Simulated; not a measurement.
# From density of states to photoemission: 1T-MgBr₂ monolayer stretched by 2 %

1T-MgBr₂ monolayer stretched by 2 %, a = 3.886 Å in the plane. Computed with PBEsol (a plane-wave cutoff of 420 eV and 12 × 12 × 1 k-points). Each shell's density of states is weighted with its atomic cross section and its angular factor (linearly polarised light, analyser at 10°) and broadened (Gaussian of 0.2 eV, Lorentzian of 0.05 eV growing by 0.05 eV per eV of depth). Atoms further below the surface count less.

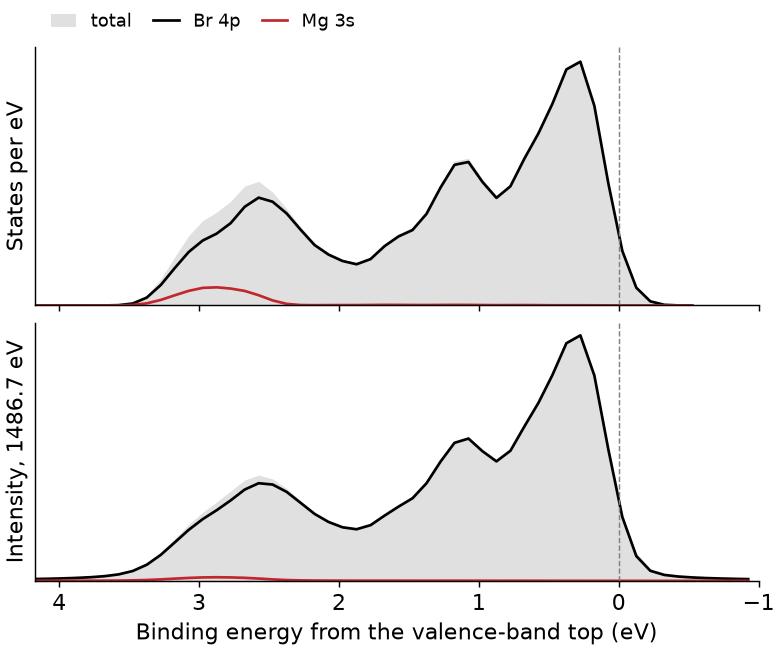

Nearly all filled states in the plot are Br 4p, so the spectrum follows the density of states. In the plot the spectrum peaks at 0.3 eV (Br 4p, 100 %), 1.1 eV (Br 4p, 99 %) and 2.6 eV (Br 4p, 92 %). Another strong line lies outside the plot: Br 4s at 12.9 eV.

The levels are Kohn–Sham ones, so measured peaks can lie elsewhere, and satellites and background are missing.

Cost of the run (SCF, states at listed k-points and DOS, PBEsol, MgBr2, 3 atoms, k-mesh 12×12×1, cutoff 420 eV): 3 s of wall time on 4 threads of Arm Neoverse V2, shared host.
